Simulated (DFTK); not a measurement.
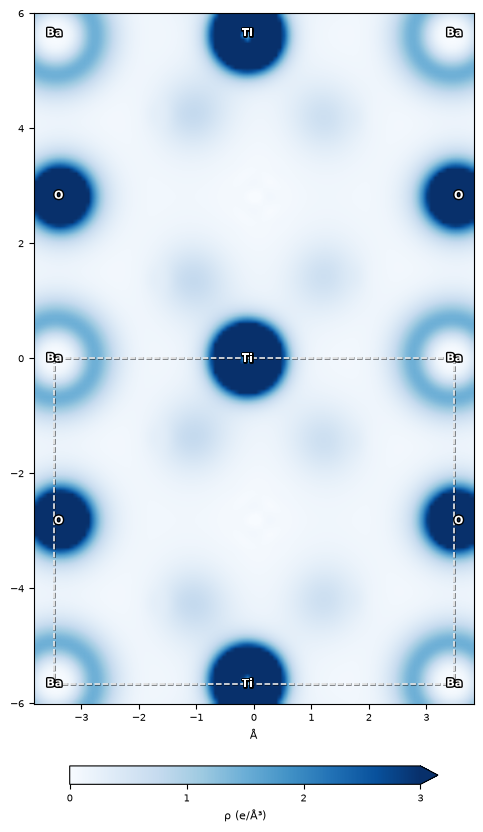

Figure. BaTiO3. Valence electron density on the (11̄0) plane of the conventional cell.

Space group R3m.

Method: Kohn-Sham DFT of a periodic cell, PBEsol, dojo.nc.sr.PBEsol.v0_4_1.standard.upf (DFTK).

The density is the valence pseudo-density of a pseudopotential calculation; it isn't the true density close to the nuclei.

**Interpret the plot.**

Atoms in the plane: Ba, Ti and O.
Atoms just off the plane (O, 0.8 Å away) can leave unmarked features too.
Ba–O (2.83 Å): the density is about 0.2 e/Å³ at the midpoint.
The density dies away to nearly zero in the voids.

**Metal or insulator at this level of theory?**

It is gapped, with a Kohn–Sham gap of 2.4 eV on the k-point mesh (the band edges may lie off the mesh, which would make the gap smaller).

Run time: the PBEsol single point behind this (5 atoms in its input) took 9.8 min of wall time on one thread of Intel Xeon 6975P-C (Granite Rapids). Command: `julia --threads=1 run.jl`. The host was shared, so the time is rough.
